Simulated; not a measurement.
# CaCl₂: crystal structure

CaCl₂ in the orthorhombic space group Pnnm, with a = 6.251 Å, b = 6.490 Å and c = 4.153 Å. The picture shows the structure after relaxing cell and atoms with r²SCAN.

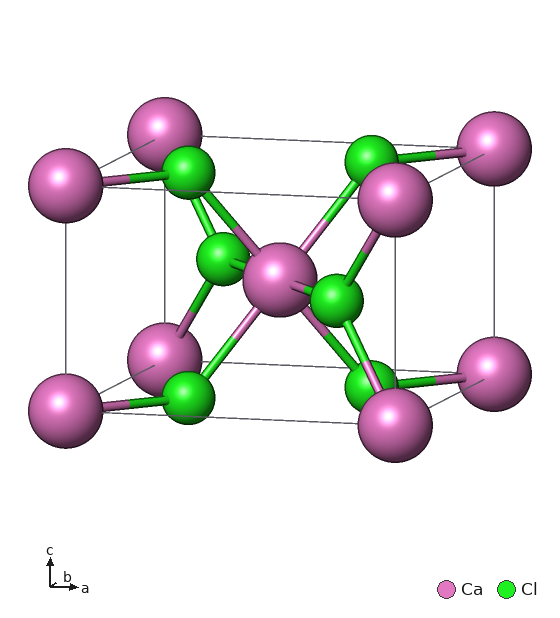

An atom on a face belongs half to this cell, one on an edge a quarter and one at a corner an eighth, since the neighbouring cells share it. That gives:

```
element        place  drawn  share of each  atoms
     Ca  at a corner      8            1/8      1
     Ca       inside      1              1      1
     Cl    on a face      4            1/2      2
     Cl       inside      2              1      2
```

So the cell holds 2 Ca and 4 Cl, which is two formula units of CaCl₂.

Its volume is 168.47 Å³ and the atoms in it weigh 221.96 u, so the density is 221.96 × 1.6605 / 168.47 = 2.19 g/cm³.

The run (cell relaxation, r2SCAN, CaCl2, 6 atoms, k-mesh 4×4×6, cutoff 500 eV) took 22 s on 8 threads of Arm Neoverse V1, shared host.
